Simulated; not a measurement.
# Phonons of NaBi

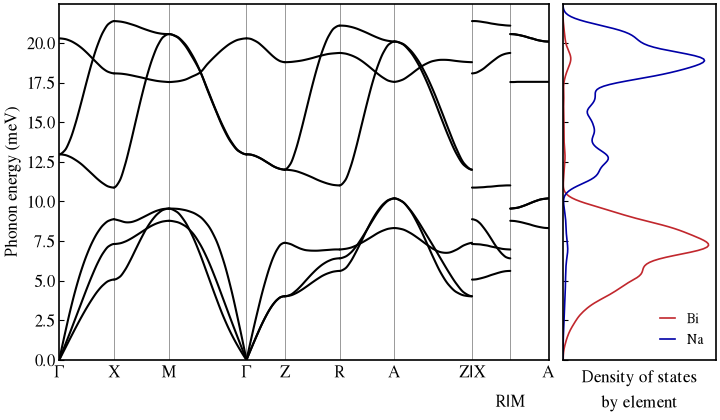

NaBi in the tetragonal space group P4/mmm, a = 3.381 Å and c = 4.841 Å. The phonons were computed with PBEsol by linear response on a 3 × 3 × 2 mesh of wavevectors, at the computed lattice constants. The density of states is smoothed a little.

Six branches are drawn, three for each of the two atoms of the primitive cell. The highest frequency on these lines is 21.4 meV, at X. In the lowest 30 % of the frequency range Bi has 96 % of the density of states, in the highest quarter Na has 96 %. Next to Γ, towards X, the slopes of the three acoustic branches are 1.1, 1.4 and 2.6 km/s; these are the speeds of sound in that direction. Along Γ–Z, for example, the two lowest branches coincide: they are the transverse acoustic pair, which reaches 4.0 meV at Z. With these modes the heat capacity at 300 K is 98 % of the Dulong–Petit value.

Cost of the run (DFPT phonons and electron-phonon coupling, PBEsol, NaBi, 2 atoms, k-mesh 9×9×6, cutoff 420 eV, q-mesh 3×3×2, dense mesh 12×12×8): 3.2 min of wall time on 4 threads of Arm Neoverse V2, shared host.
